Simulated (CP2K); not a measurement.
# C2H3N (SMILES CC#N) at B3LYP/6-31G(d) (spherical functions)

What is the energy change on altering one bond length of C2H3N at B3LYP/6-31G* (spherical functions)? 

The results are computed with CP2K 2026.2.

5 further runs of the same task are left out: 5 that didn't finish.

**Measured values to compare with.**

From NIST CCCBDB, for the gas: dipole moment 3.92 D.

How close the calculation comes is told below.

## (1) The structure to begin with

The species is C2H3N (6 atoms), meant as a singlet with charge 0. SMILES: `CC#N`. The shape is that of a PBE0-D4/def2-TZVP optimisation.

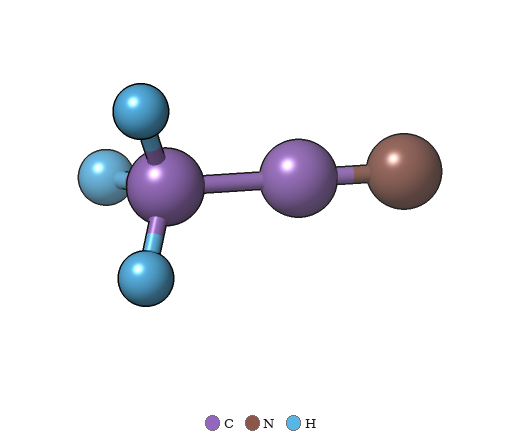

Viewed from a chosen angle; carbon purple, nitrogen brown, hydrogen blue.

## (2) A single-point energy at B3LYP/6-31G(d) (spherical functions)

The input, molecule.inp:

```
&FORCE_EVAL
 METHOD QS
 &DFT
  BASIS_SET_FILE_NAME ./6_31gs.basis
  POTENTIAL_FILE_NAME POTENTIAL
  CHARGE 0
  MULTIPLICITY 1
  &QS
   METHOD GAPW
   EPS_DEFAULT 1.0E-10
  &END QS
  &MGRID
   CUTOFF 280
   REL_CUTOFF 50
   NGRIDS 4
  &END MGRID
  &POISSON
   PERIODIC NONE
   POISSON_SOLVER MULTIPOLE
  &END POISSON
  &SCF
   SCF_GUESS ATOMIC
   EPS_SCF 1.0E-07
   MAX_SCF 150
   ADDED_MOS 3
   &DIAGONALIZATION
    ALGORITHM STANDARD
   &END DIAGONALIZATION
   &MIXING
    METHOD DIRECT_P_MIXING
    ALPHA 0.4
   &END MIXING
  &END SCF
  &XC
   &XC_FUNCTIONAL
    &HYB_GGA_XC_B3LYP
    &END HYB_GGA_XC_B3LYP
   &END XC_FUNCTIONAL
   &HF
    FRACTION 0.2
    &SCREENING
     EPS_SCHWARZ 1.0E-10
     SCREEN_ON_INITIAL_P F
    &END SCREENING
    &INTERACTION_POTENTIAL
     POTENTIAL_TYPE COULOMB
    &END INTERACTION_POTENTIAL
    &MEMORY
     MAX_MEMORY 1050
    &END MEMORY
   &END HF
  &END XC
  &PRINT
   &MOMENTS
    PERIODIC F
    REFERENCE COM
    MAX_MOMENT 1
   &END MOMENTS
   &MO ON
    ENERGIES T
    OCCUPATION_NUMBERS T
    NDIGITS 6
    &EACH
     QS_SCF 0
    &END EACH
    ADD_LAST NUMERIC
   &END MO
   &LOWDIN ON
   &END LOWDIN
   &HIRSHFELD OFF
   &END HIRSHFELD
  &END PRINT
 &END DFT
 &SUBSYS
  &CELL
   ABC [angstrom] 9.5 9.7 9.1
   PERIODIC NONE
  &END CELL
  &COORD
   C     -0.280940     0.335300    -0.214270
   C      0.554920    -0.662210     0.423280
   N      1.217610    -1.453160     0.928690
   H      0.116120     0.582760    -1.199830
   H     -1.297020    -0.044950    -0.329220
   H     -0.310690     1.242250     0.391350
  &END COORD
  &TOPOLOGY
   &CENTER_COORDINATES
   &END CENTER_COORDINATES
  &END TOPOLOGY
  &KIND C
   BASIS_SET 6-31Gs
   POTENTIAL ALL
   LEBEDEV_GRID 194
   RADIAL_GRID 100
  &END KIND
  &KIND N
   BASIS_SET 6-31Gs
   POTENTIAL ALL
   LEBEDEV_GRID 194
   RADIAL_GRID 100
  &END KIND
  &KIND H
   BASIS_SET 6-31Gs
   POTENTIAL ALL
   LEBEDEV_GRID 194
   RADIAL_GRID 100
  &END KIND
 &END SUBSYS
&END FORCE_EVAL

&GLOBAL
 PROJECT_NAME molecule
 RUN_TYPE ENERGY
 PRINT_LEVEL MEDIUM
&END GLOBAL
```

Run with:

```console
$ OMP_NUM_THREADS=1 cp2k.psmp molecule.inp > molecule.out
```

Standard output:

```text
CP2K| version string:                                       CP2K version 2026.2
[...]
 GLOBAL| Method name                                                        CP2K
[...]
 GLOBAL| Run type                                                         ENERGY
[...]
 DFT| Spin restricted Kohn-Sham (RKS) calculation                            RKS
 DFT| Multiplicity                                                             1
[...]
 DFT| Charge                                                                   0
[...]
 FUNCTIONAL| HYB_GGA_XC_B3LYP:
[...]
 QS| Method:                                                                GAPW
[...]
 QS| Density cutoff [a.u.]:                                                140.0
[...]
 QS| Relative density cutoff [a.u.]:                                        25.0
[...]
                             - Atoms:                                          6
[...]
                             - Spherical basis functions:                     48
[...]
 Number of electrons:                                                         22
[...]
     1 P_Mix/Diag. 0.40E+00    1.6     0.60153841      -133.2030889035 -1.33E+02
[...]
    15 DIIS/Diag.  0.36E-07    0.8     9.6999E-09      -132.7506765742 -1.14E-13
  *** SCF run converged in    15 steps ***
[...]
  Overlap energy of the core charge distribution:               0.00003488196185
  Self energy of the core charge distribution:               -110.25649185789518
  Core Hamiltonian energy:                                    -20.61564273595062
  Hartree energy:                                              41.98020243655548
  Exchange-correlation energy:                                 -6.03703501220026
  Hartree-Fock Exchange energy:                                -3.59877960464991
[...]
                     Mulliken Population Analysis
 #  Atom  Element  Kind  Atomic population                           Net charge
       1     C        1          6.523812                             -0.523812
       2     C        1          5.793494                              0.206506
       3     N        2          7.308246                             -0.308246
       4     H        3          0.791643                              0.208357
       5     H        3          0.791334                              0.208666
       6     H        3          0.791470                              0.208530
 # Total charge                             22.000000                  0.000000
[...]
  Dipole moment [Debye]
    X= -0.2192438E+01 Y=  0.2615512E+01 Z= -0.1674302E+01  Total=      3.8014443
 ENERGY| Total FORCE_EVAL ( QS ) energy [hartree]           -132.750676574195410
[...]
```

Run time: 14 s. Hardware: 1 thread of Arm Neoverse V2, shared host; peak memory 0.49 GiB.

## (3) The distorted shape at the same level

The input, molecule.xyz:

```xyz
6

C     -0.698877     0.834063    -0.533050
C      0.554920    -0.662210     0.423280
N      1.217610    -1.453160     0.928690
H     -0.301817     1.081523    -1.518610
H     -1.714957     0.453813    -0.648000
H     -0.728627     1.741013     0.072570
```

The input, run.inp:

```
&GLOBAL
  PROJECT run
  RUN_TYPE ENERGY
  PRINT_LEVEL MEDIUM
&END
&FORCE_EVAL
  METHOD QS
  &DFT
    BASIS_SET_FILE_NAME ./6_31gs.basis
    POTENTIAL_FILE_NAME POTENTIAL
    CHARGE 0
    MULTIPLICITY 1
    ! Quickstep
    &QS
      METHOD GAPW
      EPS_DEFAULT 1.0E-10
    &END
    &MGRID
      CUTOFF 280
      REL_CUTOFF 50
      NGRIDS 4
    &END
    ! isolated system
    &POISSON
      PERIODIC NONE
      POISSON_SOLVER MULTIPOLE
    &END
    &SCF
      SCF_GUESS ATOMIC
      EPS_SCF 1.0E-07
      MAX_SCF 150
      ADDED_MOS 10
      &DIAGONALIZATION
        ALGORITHM STANDARD
      &END
      &MIXING
        METHOD DIRECT_P_MIXING
        ALPHA 0.4
      &END
    &END
    &XC
      &XC_FUNCTIONAL
        &HYB_GGA_XC_B3LYP
        &END
      &END
      &HF
        FRACTION 0.2
        &SCREENING
          EPS_SCHWARZ 1.0E-10
          SCREEN_ON_INITIAL_P F
        &END
        &INTERACTION_POTENTIAL
          POTENTIAL_TYPE COULOMB
        &END
        &MEMORY
          MAX_MEMORY 1050
        &END
      &END
    &END
    ! extra output
    &PRINT
      &MOMENTS
        PERIODIC F
        REFERENCE COM
        MAX_MOMENT 1
      &END
      &MO ON
        ENERGIES T
        OCCUPATION_NUMBERS T
        NDIGITS 6
        &EACH
          QS_SCF 0
        &END
        ADD_LAST NUMERIC
      &END
      &LOWDIN ON
      &END
      &HIRSHFELD OFF
      &END
    &END
  &END
  ! structure
  &SUBSYS
    ! box in angstrom
    &CELL
      ABC [angstrom] 9.9 10.2 9.4
      PERIODIC NONE
    &END
    &TOPOLOGY
      COORD_FILE_NAME molecule.xyz
      COORD_FILE_FORMAT XYZ
      &CENTER_COORDINATES
      &END
    &END
    &KIND C
      BASIS_SET 6-31Gs
      POTENTIAL ALL
      LEBEDEV_GRID 194
      RADIAL_GRID 100
    &END
    &KIND N
      BASIS_SET 6-31Gs
      POTENTIAL ALL
      LEBEDEV_GRID 194
      RADIAL_GRID 100
    &END
    &KIND H
      BASIS_SET 6-31Gs
      POTENTIAL ALL
      LEBEDEV_GRID 194
      RADIAL_GRID 100
    &END
  &END
&END
```

Run with:

```console
$ OMP_NUM_THREADS=1 cp2k.psmp run.inp > run.out
```

Standard output:

```text
CP2K| version string:                                       CP2K version 2026.2
[...]
 GLOBAL| Method name                                                        CP2K
[...]
 GLOBAL| Run type                                                         ENERGY
[...]
 DFT| Spin restricted Kohn-Sham (RKS) calculation                            RKS
 DFT| Multiplicity                                                             1
[...]
 DFT| Charge                                                                   0
[...]
 FUNCTIONAL| HYB_GGA_XC_B3LYP:
[...]
 QS| Method:                                                                GAPW
[...]
 QS| Density cutoff [a.u.]:                                                140.0
[...]
 QS| Relative density cutoff [a.u.]:                                        25.0
[...]
                             - Atoms:                                          6
[...]
                             - Spherical basis functions:                     48
[...]
 Number of electrons:                                                         22
[...]
     1 P_Mix/Diag. 0.40E+00    1.5     0.44307353      -132.7859724748 -1.33E+02
[...]
    16 DIIS/Diag.  0.18E-06    0.8     0.00000006      -132.6439143039 -1.42E-13
  *** SCF run converged in    16 steps ***
[...]
  Overlap energy of the core charge distribution:               0.00003450923819
  Self energy of the core charge distribution:               -110.25649185789518
  Core Hamiltonian energy:                                    -21.05234009515907
  Hartree energy:                                              42.44670755251821
  Exchange-correlation energy:                                 -5.90759593524234
  Hartree-Fock Exchange energy:                                -3.55967782448172
[...]
                     Mulliken Population Analysis
 #  Atom  Element  Kind  Atomic population                           Net charge
       1     C        1          6.427030                             -0.427030
       2     C        1          5.913254                              0.086746
       3     N        2          7.298050                             -0.298050
       4     H        3          0.787357                              0.212643
       5     H        3          0.787081                              0.212919
       6     H        3          0.787228                              0.212772
 # Total charge                             22.000000                  0.000000
[...]
  Dipole moment [Debye]
    X= -0.2950982E+01 Y=  0.3520486E+01 Z= -0.2253553E+01  Total=      5.1166993
 ENERGY| Total FORCE_EVAL ( QS ) energy [hartree]           -132.643914303936128
[...]
```

Run time: 14 s. Hardware: 1 thread of Arm Neoverse V2, shared host; peak memory 0.53 GiB.

## (4) What came out

At B3LYP/6-31G* (spherical functions):

```
                                                         quantity          value
                                        first shape: total energy  -132.75068 Eh
                                       first shape: dipole moment         3.80 D
                                         first shape: HOMO energy       -8.92 eV
                                         first shape: LUMO energy        1.12 eV
                                       first shape: HOMO–LUMO gap       10.04 eV
                                    distorted shape: total energy  -132.64391 Eh
                                   distorted shape: dipole moment         5.12 D
                                     distorted shape: HOMO energy       -8.95 eV
                                     distorted shape: LUMO energy       -2.67 eV
                                   distorted shape: HOMO–LUMO gap        6.28 eV
energy change with the C1–C2 bond stretched from 1.449 to 2.174 Å       2.905 eV
```

In words: With the C1–C2 bond stretched from 1.449 to 2.174 Å the energy rises by 2.91 eV (67 kcal/mol). The first shape isn't relaxed at this level, so the change isn't measured from a minimum. The measured dipole moment is 3.92 D (NIST CCCBDB); the computed value is 0.12 D (3 %) too low.
